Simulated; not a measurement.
Run report: ZrHg3, molecular dynamics (part 1 of 2)

ZrHg3 (Pm-3m, 4 atoms in the cell), computed with DFT, PBE, PAW with the program's default frozen-core files, scalar-relativistic, no spin polarisation.

The structure derives from an entry of the Crystallography Open Database. It belongs to a series of runs on one base structure; here: 30 steps of 2.0 fs from 500 K. Figures and captions count atoms from 1; the log counts them from 0 in places.

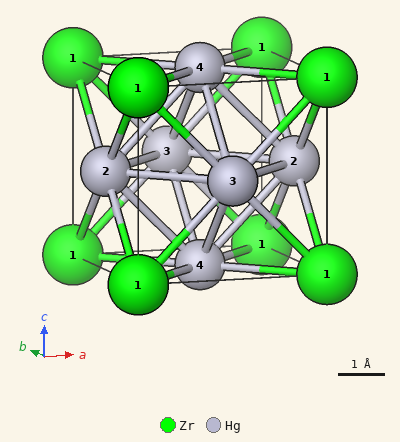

**Figure 1.** The input geometry (ball-and-stick view of the cell of the calculation, seen slightly off an axis; atoms are numbered from 1 in the order of the input). An atom can appear more than once, as a periodic image. Near neighbours in the periodic cell (some may lie outside the picture): Zr has 12 Hg at 3.09 Å; Hg has 8 Hg at 3.09 Å and 4 Zr at 3.09 Å.

**Input file**
```yaml
crystal:
  lattice:
    - [4.3652, 0.0, 0.0]
    - [0.0, 4.3652, 0.0]
    - [0.0, 0.0, 4.3652]
  atoms:
    - { symbol: Zr, position: [0.0, 0.0, 0.0] }
    - { symbol: Hg, position: [0.0, 0.5, 0.5] }
    - { symbol: Hg, position: [0.5, 0.0, 0.5] }
    - { symbol: Hg, position: [0.5, 0.5, 0.0] }
kpoints:
  mp_grid: { grid: [4, 4, 4] }
scf:
  occupations: { method: fermi_dirac, width: 0.08 }
hamiltonian:
  xc: pbe
  pseudopotentials: { kind: paw }
output:
  forces: true
  stress: true
md:
  timestep: 2.0
  n_steps: 30
  ensemble: nvt_langevin
  temperature: 500
  initial_velocities: maxwell_boltzmann
  seed: 171426
```

Run on 2 threads of Intel Xeon (Sapphire Rapids), 32 GiB of memory available, shared host.

Launched with:
```bash
dft run input.yaml --threads 2 --pin off --max-ram 6144MiB --backend cpu --events-out ev --progress --plain --runs-dir out
```

**What the program printed**
```
Warning: md: disabling space-group detection — thermal motion breaks the input geometry's symmetry, so no spatial operation reduces the k-mesh or symmetrises the density; time reversal is kept, so that k and −k are solved as one point where they differ and the mesh holds both, and exact exchange and, on two spinor components, a DFT+U term hold to it where the run has them: on two components no moment then forms, and a state that bears one, which a typed moment (crystal.atoms[].spin; refused beside efield: under a hybrid functional) reaches, can lie lower, under hf by electronvolts; crystal.symmetry.detect: false (a key that needs symmetry detection or time reversal refuses this as the deck is read) with time_reversal: false beside it drops time reversal too
Warning: output.stress: scf.convergence.dr2_threshold = 4e-9 eV (the default of an md: trajectory) is looser than the 4e-10 eV advised for a printed stress (1e-10 eV for each atom of the cell: 4). What an SCF threshold leaves in a stress goes as its square root, and in the free energy as the threshold itself, and one threshold admits the most on a small cell: of the crystals measured, under no hybrid functional and no lock of the moments, on runs that ended without the residual-converged pass, on stresses that held no estimate of that error, the worst erred by over 100 MPa in a component at 1e-7 eV an atom and by under 5 at 1e-10. Set scf.convergence.dr2_threshold to 4e-10 eV or tighter. The threshold is an SCF's pass mark: one that does not reach it within its budget of iterations ends unconverged, or closes short of it on a stop that the run arms, and scf.convergence.dr2_threshold's page says what that costs each kind of run
Engine: dft, x86_64-unknown-linux-gnu
Pseudopotentials: kind: paw
Pseudopotential: Zr, paw, valence charge 12, recommended cutoff 420 eV (normal), Zr.paw
Pseudopotential: Hg, paw, valence charge 20, recommended cutoff 420 eV (normal), Hg.paw
Functional definition: PBE
  parameter kappa = 0.804
  parameter beta = 0.06672455060314922
  exchange = pbe_x(kappa = kappa, mu = beta*pi^2/3)
  correlation = pbe_c(beta = beta)
Crystal: 4 atoms, lattice volume = 83.179 Å³
Basis set: ecut = 420 eV, 1647 PW (Γ), exchange–correlation on 60×60×60 points (8 copies of the dense FFT grid, shifted against one another)
Bands: 44, of which v1, the nominal top of the filled ones, is band 36 counted from 1 (35 counted from 0)
Symmetry: 1 space group operations
k-points: 36 of 64 (time reversal used)
Non-local potential: Zr, projectors of the file, l = 0: 3, l = 1: 2, l = 2: 2, l = 3: 2
Non-local potential: Hg, projectors of the file, l = 0: 3, l = 1: 2, l = 2: 2, l = 3: 1
PAW form: soft (Blöchl's): semilocal exchange-correlation on the pseudo side does not see the compensation charge
PAW one-centre angular grid: Zr, 590 points (default); XC on 64 Gauss nodes
PAW one-centre angular grid: Hg, 590 points (default); XC on 64 Gauss nodes
Initial density: superposition of atomic densities (neutral atoms: chi_scale 0, normalization atom), corrected by the library's trained network
Initial wavefunctions: pseudopotential atomic-orbital guess
Functional: x = pbe(κ = 0.804, μ = 0.2195149727645171), c = pbe(β = 0.06672455060314922)
SCF iter   1: F=—  HF=-45624.310867 eV  |F-HF|=—  |Δ(HF+E_count)|=         —  Δρ=1.84e-3  dr2=3.91e-3  ethr=1.77e-3  ⟨swp⟩=6.1  Hψ=5299  notcnv=0  defer=13
preconditioner: auto → Kerker (q_TF=auto, 2.663 Å⁻¹)  [metal: Δε(μ)=0.090 eV  Ē_g=12.540 eV  σ=0.080 eV  W_gap=0.27  n_scr=26 (ndim 8)  ℏωp=27.6 eV  f_vac=0.000  D(μ)=5.52/eV (n_scr^D=56)]
SCF iter   2: F=—  HF=-45624.312485 eV  |F-HF|=—  |Δ(HF+E_count)|=   1.62e-3  Δρ=1.19e-3  dr2=1.83e-3  ethr=5.43e-6  ⟨swp⟩=2.0  Hψ=2498  notcnv=0  defer=17
SCF iter   3: F=—  HF=-45624.312269 eV  |F-HF|=—  |Δ(HF+E_count)|=   2.16e-4  Δρ=2.86e-4  dr2=1.13e-4  ethr=2.54e-6  ⟨swp⟩=2.0  Hψ=1917  notcnv=0  defer=17
SCF iter   4: F=—  HF=-45624.312240 eV  |F-HF|=—  |Δ(HF+E_count)|=   2.87e-5  Δρ=9.26e-5  dr2=1.33e-5  ethr=1.58e-7  ⟨swp⟩=2.0  Hψ=2357  notcnv=0  defer=17
SCF iter   5: F=—  HF=-45624.312227 eV  |F-HF|=—  |Δ(HF+E_count)|=   1.38e-5  Δρ=4.02e-5  dr2=1.54e-6  ethr=1.85e-8  ⟨swp⟩=2.0  Hψ=2177  notcnv=0  defer=17
SCF iter   6: F=—  HF=-45624.312230 eV  |F-HF|=—  |Δ(HF+E_count)|=   3.05e-6  Δρ=1.26e-5  dr2=1.64e-7  ethr=2.13e-9  ⟨swp⟩=2.0  Hψ=2263  notcnv=0  defer=17
SCF iter   7: F=—  HF=-45624.312230 eV  |F-HF|=—  |Δ(HF+E_count)|=   2.01e-8  Δρ=3.73e-6  dr2=1.65e-8  ethr=2.28e-10  ⟨swp⟩=2.2  Hψ=2400  notcnv=0  defer=17
SCF iter   8: F=-45624.312230 eV  HF=-45624.312230 eV  |F-HF|=2.91e-10  |Δ(HF+E_count)|=   3.19e-9  Δρ=1.30e-6  dr2=1.37e-9  ethr=5.56e-12  ⟨swp⟩=4.0  Hψ=5146  notcnv=0
SCF 1 converged in 8 iterations: F = -45624.312230 eV  dr2 = 1.37e-9
  greatest PAW one-centre occupation: 1.000 electrons in one spin orbital (limit 2), on the Hg atom at site 1 (counted from 0), in its partial waves of l = 0
md step     0: t =     0.00 fs  T =   375.0 K  F+E_penalty+E_count = -45624.31222977 eV  E_kin = 0.193890 eV  P_inst = 6.0116 GPa  (8 SCF iters)
Initial density: handed on by an earlier stage of this run
Initial wavefunctions: those handed on with the density
iter 1 solved again at ethr=6.70e-7 eV; its pass at ethr=3.10e-3 eV (dr2=4.83e-4 eV) is discarded
SCF iter   1: F=—  HF=-45624.312055 eV  |F-HF|=—  |Δ(HF+E_count)|=         —  Δρ=4.66e-4  dr2=3.51e-4  ethr=6.70e-7  ⟨swp⟩=2.3  Hψ=6845  notcnv=0
preconditioner: auto → Kerker (q_TF=auto, 2.663 Å⁻¹)  [metal: Δε(μ)=0.088 eV  Ē_g=12.529 eV  σ=0.080 eV  W_gap=0.26  n_scr=26 (ndim 8)  ℏωp=27.6 eV  f_vac=0.000  D(μ)=5.51/eV (n_scr^D=56)]
SCF iter   2: F=—  HF=-45624.311991 eV  |F-HF|=—  |Δ(HF+E_count)|=   6.43e-5  Δρ=2.77e-4  dr2=1.43e-4  ethr=4.87e-7  ⟨swp⟩=1.0  Hψ=1585  notcnv=0
SCF iter   3: F=—  HF=-45624.311954 eV  |F-HF|=—  |Δ(HF+E_count)|=   3.66e-5  Δρ=5.13e-5  dr2=2.64e-6  ethr=1.99e-7  ⟨swp⟩=2.0  Hψ=2306  notcnv=0
SCF iter   4: F=—  HF=-45624.311958 eV  |F-HF|=—  |Δ(HF+E_count)|=   3.54e-6  Δρ=1.04e-5  dr2=1.82e-7  ethr=3.67e-9  ⟨swp⟩=2.8  Hψ=2678  notcnv=0
SCF iter   5: F=—  HF=-45624.311958 eV  |F-HF|=—  |Δ(HF+E_count)|=   2.03e-8  Δρ=3.03e-6  dr2=4.98e-9  ethr=2.53e-10  ⟨swp⟩=2.1  Hψ=2306  notcnv=0
SCF iter   6: F=-45624.311958 eV  HF=-45624.311958 eV  |F-HF|=2.91e-11  |Δ(HF+E_count)|=   2.19e-9  Δρ=6.72e-7  dr2=3.03e-10  ethr=5.56e-12  ⟨swp⟩=4.0  Hψ=4540  notcnv=0
SCF 2 converged in 6 iterations: F = -45624.311958 eV  dr2 = 3.03e-10
  greatest PAW one-centre occupation: 1.000 electrons in one spin orbital (limit 2), on the Hg atom at site 2 (counted from 0), in its partial waves of l = 0
md step     1: t =     2.00 fs  T =   413.0 K  F+E_penalty+E_count = -45624.31195795 eV  E_kin = 0.213553 eV  P_inst = 6.0395 GPa  (6 SCF iters)
[... from here on the SCF iterations and repeated set-up lines of each step are left out, up to the last step ...]
SCF 3 converged in 6 iterations: F = -45624.311164 eV  dr2 = 3.20e-10
md step     2: t =     4.00 fs  T =   391.6 K  F+E_penalty+E_count = -45624.31116373 eV  E_kin = 0.202479 eV  P_inst = 6.0325 GPa  (6 SCF iters)
SCF 4 converged in 5 iterations: F = -45624.309927 eV  dr2 = 3.57e-9
md step     3: t =     6.00 fs  T =   388.6 K  F+E_penalty+E_count = -45624.30992684 eV  E_kin = 0.200928 eV  P_inst = 6.0414 GPa  (5 SCF iters)
SCF 5 converged in 5 iterations: F = -45624.308224 eV  dr2 = 3.20e-9
md step     4: t =     8.00 fs  T =   390.5 K  F+E_penalty+E_count = -45624.30822417 eV  E_kin = 0.201904 eV  P_inst = 6.0576 GPa  (5 SCF iters)
SCF 6 converged in 4 iterations: F = -45624.306177 eV  dr2 = 1.83e-9
md step     5: t =    10.00 fs  T =   335.9 K  F+E_penalty+E_count = -45624.30617709 eV  E_kin = 0.173668 eV  P_inst = 6.0391 GPa  (4 SCF iters)
SCF 7 converged in 4 iterations: F = -45624.303997 eV  dr2 = 3.74e-9
md step     6: t =    12.00 fs  T =   337.8 K  F+E_penalty+E_count = -45624.30399666 eV  E_kin = 0.174649 eV  P_inst = 6.0585 GPa  (4 SCF iters)
SCF 8 converged in 4 iterations: F = -45624.301591 eV  dr2 = 9.40e-10
md step     7: t =    14.00 fs  T =   366.4 K  F+E_penalty+E_count = -45624.30159057 eV  E_kin = 0.189446 eV  P_inst = 6.0969 GPa  (4 SCF iters)
SCF 9 converged in 4 iterations: F = -45624.299099 eV  dr2 = 1.38e-9
md step     8: t =    16.00 fs  T =   300.1 K  F+E_penalty+E_count = -45624.29909878 eV  E_kin = 0.155153 eV  P_inst = 6.0727 GPa  (4 SCF iters)
SCF 10 converged in 4 iterations: F = -45624.296829 eV  dr2 = 8.94e-10
md step     9: t =    18.00 fs  T =   327.8 K  F+E_penalty+E_count = -45624.29682897 eV  E_kin = 0.169464 eV  P_inst = 6.1080 GPa  (4 SCF iters)
SCF 11 converged in 5 iterations: F = -45624.294776 eV  dr2 = 3.77e-9
md step    10: t =    20.00 fs  T =   272.3 K  F+E_penalty+E_count = -45624.29477631 eV  E_kin = 0.140783 eV  P_inst = 6.0860 GPa  (5 SCF iters)
SCF 12 converged in 4 iterations: F = -45624.292952 eV  dr2 = 6.52e-10
md step    11: t =    22.00 fs  T =   290.3 K  F+E_penalty+E_count = -45624.29295197 eV  E_kin = 0.150110 eV  P_inst = 6.1106 GPa  (4 SCF iters)
SCF 13 converged in 5 iterations: F = -45624.291019 eV  dr2 = 1.90e-10
md step    12: t =    24.00 fs  T =   301.0 K  F+E_penalty+E_count = -45624.29101923 eV  E_kin = 0.155646 eV  P_inst = 6.1304 GPa  (5 SCF iters)
SCF 14 converged in 4 iterations: F = -45624.288716 eV  dr2 = 1.57e-9
md step    13: t =    26.00 fs  T =   313.3 K  F+E_penalty+E_count = -45624.28871613 eV  E_kin = 0.161999 eV  P_inst = 6.1543 GPa  (4 SCF iters)
SCF 15 converged in 4 iterations: F = -45624.286320 eV  dr2 = 1.16e-9
md step    14: t =    28.00 fs  T =   334.3 K  F+E_penalty+E_count = -45624.28632048 eV  E_kin = 0.172860 eV  P_inst = 6.1843 GPa  (4 SCF iters)
SCF 16 converged in 4 iterations: F = -45624.283615 eV  dr2 = 1.49e-9
md step    15: t =    30.00 fs  T =   308.4 K  F+E_penalty+E_count = -45624.28361533 eV  E_kin = 0.159456 eV  P_inst = 6.1863 GPa  (4 SCF iters)
SCF 17 converged in 4 iterations: F = -45624.280710 eV  dr2 = 9.62e-10
md step    16: t =    32.00 fs  T =   327.6 K  F+E_penalty+E_count = -45624.28071010 eV  E_kin = 0.169382 eV  P_inst = 6.2217 GPa  (4 SCF iters)
SCF 18 converged in 5 iterations: F = -45624.277747 eV  dr2 = 1.98e-10
md step    17: t =    34.00 fs  T =   333.6 K  F+E_penalty+E_count = -45624.27774716 eV  E_kin = 0.172482 eV  P_inst = 6.2496 GPa  (5 SCF iters)
SCF 19 converged in 4 iterations: F = -45624.274228 eV  dr2 = 3.38e-9
md step    18: t =    36.00 fs  T =   446.9 K  F+E_penalty+E_count = -45624.27422830 eV  E_kin = 0.231053 eV  P_inst = 6.3543 GPa  (4 SCF iters)
SCF 20 converged in 4 iterations: F = -45624.270076 eV  dr2 = 8.65e-10
md step    19: t =    38.00 fs  T =   450.6 K  F+E_penalty+E_count = -45624.27007610 eV  E_kin = 0.232991 eV  P_inst = 6.3927 GPa  (4 SCF iters)
SCF 21 converged in 6 iterations: F = -45624.265481 eV  dr2 = 6.95e-10
md step    20: t =    40.00 fs  T =   516.1 K  F+E_penalty+E_count = -45624.26548050 eV  E_kin = 0.266838 eV  P_inst = 6.4762 GPa  (6 SCF iters)
SCF 22 converged in 4 iterations: F = -45624.260890 eV  dr2 = 1.90e-9
md step    21: t =    42.00 fs  T =   488.6 K  F+E_penalty+E_count = -45624.26089041 eV  E_kin = 0.252644 eV  P_inst = 6.4984 GPa  (4 SCF iters)
SCF 23 converged in 4 iterations: F = -45624.256019 eV  dr2 = 1.68e-9
md step    22: t =    44.00 fs  T =   569.4 K  F+E_penalty+E_count = -45624.25601912 eV  E_kin = 0.294379 eV  P_inst = 6.5945 GPa  (4 SCF iters)
SCF 24 converged in 4 iterations: F = -45624.250103 eV  dr2 = 2.90e-9
md step    23: t =    46.00 fs  T =   573.3 K  F+E_penalty+E_count = -45624.25010281 eV  E_kin = 0.296438 eV  P_inst = 6.6492 GPa  (4 SCF iters)
SCF 25 converged in 3 iterations: F = -45624.243198 eV  dr2 = 3.88e-9
md step    24: t =    48.00 fs  T =   603.9 K  F+E_penalty+E_count = -45624.24319833 eV  E_kin = 0.312264 eV  P_inst = 6.7316 GPa  (3 SCF iters)
SCF 26 converged in 4 iterations: F = -45624.235841 eV  dr2 = 1.51e-9
md step    25: t =    50.00 fs  T =   614.3 K  F+E_penalty+E_count = -45624.23584074 eV  E_kin = 0.317615 eV  P_inst = 6.8061 GPa  (4 SCF iters)
SCF 27 converged in 4 iterations: F = -45624.228283 eV  dr2 = 1.94e-9
md step    26: t =    52.00 fs  T =   585.5 K  F+E_penalty+E_count = -45624.22828300 eV  E_kin = 0.302743 eV  P_inst = 6.8583 GPa  (4 SCF iters)
SCF 28 converged in 4 iterations: F = -45624.220039 eV  dr2 = 3.45e-9
md step    27: t =    54.00 fs  T =   665.7 K  F+E_penalty+E_count = -45624.22003853 eV  E_kin = 0.344207 eV  P_inst = 6.9913 GPa  (4 SCF iters)
SCF 29 converged in 4 iterations: F = -45624.211455 eV  dr2 = 1.14e-9
md step    28: t =    56.00 fs  T =   546.4 K  F+E_penalty+E_count = -45624.21145460 eV  E_kin = 0.282507 eV  P_inst = 6.9961 GPa  (4 SCF iters)
SCF 30 converged in 4 iterations: F = -45624.202878 eV  dr2 = 1.48e-9
md step    29: t =    58.00 fs  T =   503.1 K  F+E_penalty+E_count = -45624.20287844 eV  E_kin = 0.260114 eV  P_inst = 7.0508 GPa  (4 SCF iters)
iter 1 solved again at ethr=1.37e-6 eV; its pass at ethr=3.10e-3 eV (dr2=9.85e-4 eV) is discarded
SCF iter   1: F=—  HF=-45624.194485 eV  |F-HF|=—  |Δ(HF+E_count)|=         —  Δρ=5.72e-4  dr2=5.06e-4  ethr=1.37e-6  ⟨swp⟩=2.6  Hψ=6891  notcnv=0
preconditioner: auto → Kerker (q_TF=auto, 2.663 Å⁻¹)  [metal: Δε(μ)=0.032 eV  Ē_g=12.547 eV  σ=0.080 eV  W_gap=0.10  n_scr=26 (ndim 8)  ℏωp=27.6 eV  f_vac=0.000  D(μ)=4.73/eV (n_scr^D=32)]
SCF iter   2: F=—  HF=-45624.194393 eV  |F-HF|=—  |Δ(HF+E_count)|=   9.18e-5  Δρ=3.37e-4  dr2=2.02e-4  ethr=7.03e-7  ⟨swp⟩=1.1  Hψ=1586  notcnv=0
SCF iter   3: F=—  HF=-45624.194340 eV  |F-HF|=—  |Δ(HF+E_count)|=   5.35e-5  Δρ=5.95e-5  dr2=5.12e-6  ethr=2.80e-7  ⟨swp⟩=2.1  Hψ=2290  notcnv=0
SCF iter   4: F=—  HF=-45624.194351 eV  |F-HF|=—  |Δ(HF+E_count)|=   1.10e-5  Δρ=1.62e-5  dr2=2.64e-7  ethr=7.11e-9  ⟨swp⟩=2.2  Hψ=2324  notcnv=0
SCF iter   5: F=—  HF=-45624.194351 eV  |F-HF|=—  |Δ(HF+E_count)|=   1.58e-8  Δρ=4.83e-6  dr2=1.79e-8  ethr=3.66e-10  ⟨swp⟩=2.3  Hψ=2406  notcnv=0
SCF iter   6: F=-45624.194351 eV  HF=-45624.194351 eV  |F-HF|=3.71e-10  |Δ(HF+E_count)|=   2.61e-9  Δρ=1.22e-6  dr2=1.53e-9  ethr=5.56e-12  ⟨swp⟩=4.0  Hψ=5195  notcnv=0
SCF 31 converged in 6 iterations: F = -45624.194351 eV  dr2 = 1.53e-9
md step    30: t =    60.00 fs  T =   409.4 K  F+E_penalty+E_count = -45624.19435077 eV  E_kin = 0.211651 eV  P_inst = 7.0721 GPa  (6 SCF iters)
```

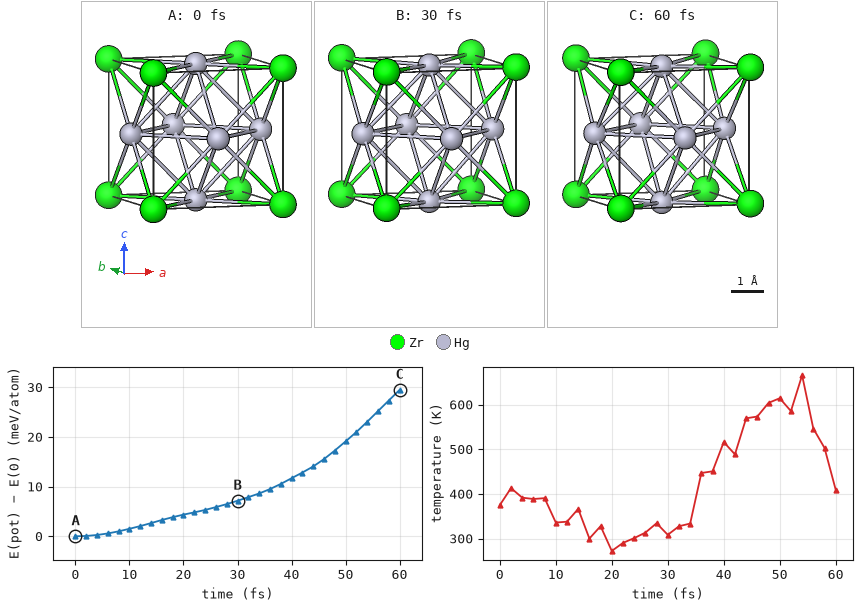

**Figure 2.** Frames of the molecular dynamics (ball-and-stick, simulation cell, seen slightly off an axis) above the curves, on which the letters mark them. The trajectory kept here has 31 frames over 60 fs. The temperature starts at 375 K, ranges from 272 to 666 K and averages 496 K over the second half. The potential energy ends 29.5 meV/atom above its first value. With the common drift removed, the root-mean-square displacement is 0.11 Å.

```
SCF converged after 6 iterations
Free energy (F): -45624.194351 eV
Harris-Foulkes:  -45624.194351 eV  (|F-HF|=3.71e-10)
Internal energy: -45624.098543 eV  (E = F + TS)
E sigma→0 (E₀):  -45624.146447 eV
Entropy (-TS):   -0.095808 eV (-23.952 meV/atom)
Fermi energy:    17.198973 eV
--- Per-component energies (eV) ---
  E_band       = -1106.259999
  E_kinetic    = 2148.144215
  E_local      = -7825.287815  (includes V_loc(G=0)·N_el)
  E_nonlocal   = 292.145352
  E_hartree    = 3331.133549
  E_xc         = -827.192658
  E_vxc        = -983.832631  (∫ρ·V_xc dr)
  E_paw        = -32784.169261  (= ΣΔE_a)
  E_vpaw       = -1399.697673  (= ΣTr[D̂ρ^β])
  E_aug_tail   = 0.002818  (compensation charges beyond the density's cutoff)
  E_ewald      = -9958.874743
  E_smearing   = -0.095808  (= −TS)
  E_closure    = 0.000000  (closes the sum)
  Σ components = -45624.194351   (vs F -45624.194351, Δ=0.00e0)
--- Forces (eV/Å), atoms counted from 1 ---
  atom   1  Zr     0.18548317     0.58057444    -0.03353520
  atom   2  Hg     0.55710450    -0.06385415    -0.26086156
  atom   3  Hg    -0.42766240    -0.32682419    -0.22062945
  atom   4  Hg    -0.31491431    -0.18992417     0.51503076
  max |Σ_I F_I| component: 2.81e-5 eV/Å
--- Stress (GPa, compression-positive) ---
        6.972319       0.407013      -0.361970
        0.407013       6.798000       0.172028
       -0.361970       0.172028       6.630678
  P = ⅓ Tr σ = 6.8003 GPa (68.003 kbar)
--- MD trajectory: 30 steps, t = 0.0 → 60.0 fs ---
  final state: T = 409.4 K   F+E_penalty+E_count = -45624.19435077 eV   E_kin = 0.211651 eV
```

**File md.tsv**
```
# step	time_fs	lagrangian_ev	e_kin_ev	conserved_ev	temperature_k	n_scf	instantaneous_pressure_gpa	pulay_correction_pressure_gpa	volume_ang3	basis_selection	selection_volumetric_strain	selection_max_deviatoric_strain	pulay_correction_read	pulay_correction_kernel_widenings	a_ang	b_ang	c_ang	alpha_deg	beta_deg	gamma_deg	quantum_kinetic_energy_ev	gyration_radius_ang	target_temperature_k	e_deformation_potential
0	0.000000	-4.5624312230e4	1.9388999840e-1	nan	375.0000	8	6.0116042690e0	4.8407826229e-2	nan	nan	nan	nan	nan	nan	nan	nan	nan	nan	nan	nan	nan	nan	nan	0.0000000000e0
1	2.000000	-4.5624311958e4	2.1355334283e-1	nan	413.0306	6	6.0394880369e0	4.8409832131e-2	nan	nan	nan	nan	nan	nan	nan	nan	nan	nan	nan	nan	nan	nan	nan	0.0000000000e0
2	4.000000	-4.5624311164e4	2.0247895287e-1	nan	391.6118	6	6.0325293817e0	4.8418690733e-2	nan	nan	nan	nan	nan	nan	nan	nan	nan	nan	nan	nan	nan	nan	nan	0.0000000000e0
3	6.000000	-4.5624309927e4	2.0092809102e-1	nan	388.6123	5	6.0413845834e0	4.8433603099e-2	nan	nan	nan	nan	nan	nan	nan	nan	nan	nan	nan	nan	nan	nan	nan	0.0000000000e0
4	8.000000	-4.5624308224e4	2.0190351119e-1	nan	390.4988	5	6.0575646869e0	4.8453201178e-2	nan	nan	nan	nan	nan	nan	nan	nan	nan	nan	nan	nan	nan	nan	nan	0.0000000000e0
5	10.000000	-4.5624306177e4	1.7366775166e-1	nan	335.8884	4	6.0390910064e0	4.8476000806e-2	nan	nan	nan	nan	nan	nan	nan	nan	nan	nan	nan	nan	nan	nan	nan	0.0000000000e0
6	12.000000	-4.5624303997e4	1.7464911885e-1	nan	337.7865	4	6.0584614502e0	4.8501903317e-2	nan	nan	nan	nan	nan	nan	nan	nan	nan	nan	nan	nan	nan	nan	nan	0.0000000000e0
7	14.000000	-4.5624301591e4	1.8944594572e-1	nan	366.4048	4	6.0969207833e0	4.8530359161e-2	nan	nan	nan	nan	nan	nan	nan	nan	nan	nan	nan	nan	nan	nan	nan	0.0000000000e0
8	16.000000	-4.5624299099e4	1.5515262041e-1	nan	300.0786	4	6.0726704965e0	4.8559646473e-2	nan	nan	nan	nan	nan	nan	nan	nan	nan	nan	nan	nan	nan	nan	nan	0.0000000000e0
9	18.000000	-4.5624296829e4	1.6946355290e-1	nan	327.7571	4	6.1080106348e0	4.8587235579e-2	nan	nan	nan	nan	nan	nan	nan	nan	nan	nan	nan	nan	nan	nan	nan	0.0000000000e0
10	20.000000	-4.5624294776e4	1.4078327963e-1	nan	272.2870	5	6.0860416255e0	4.8613188594e-2	nan	nan	nan	nan	nan	nan	nan	nan	nan	nan	nan	nan	nan	nan	nan	0.0000000000e0
11	22.000000	-4.5624292952e4	1.5011049117e-1	nan	290.3267	4	6.1105952948e0	4.8635083150e-2	nan	nan	nan	nan	nan	nan	nan	nan	nan	nan	nan	nan	nan	nan	nan	0.0000000000e0
12	24.000000	-4.5624291019e4	1.5564577386e-1	nan	301.0324	5	6.1303946457e0	4.8659195254e-2	nan	nan	nan	nan	nan	nan	nan	nan	nan	nan	nan	nan	nan	nan	nan	0.0000000000e0
13	26.000000	-4.5624288716e4	1.6199911129e-1	nan	313.3203	4	6.1542711059e0	4.8686857774e-2	nan	nan	nan	nan	nan	nan	nan	nan	nan	nan	nan	nan	nan	nan	nan	0.0000000000e0
14	28.000000	-4.5624286320e4	1.7286018414e-1	nan	334.3265	4	6.1842825799e0	4.8715500211e-2	nan	nan	nan	nan	nan	nan	nan	nan	nan	nan	nan	nan	nan	nan	nan	0.0000000000e0
15	30.000000	-4.5624283615e4	1.5945582427e-1	nan	308.4013	4	6.1863449331e0	4.8746492593e-2	nan	nan	nan	nan	nan	nan	nan	nan	nan	nan	nan	nan	nan	nan	nan	0.0000000000e0
16	32.000000	-4.5624280710e4	1.6938171825e-1	nan	327.5989	4	6.2217111047e0	4.8777471468e-2	nan	nan	nan	nan	nan	nan	nan	nan	nan	nan	nan	nan	nan	nan	nan	0.0000000000e0
```

The run behind this (4 atoms in its input) needed 69 s on 2 threads of Intel Xeon Platinum 8488C (Sapphire Rapids). The machine was shared, and the program was a development build.
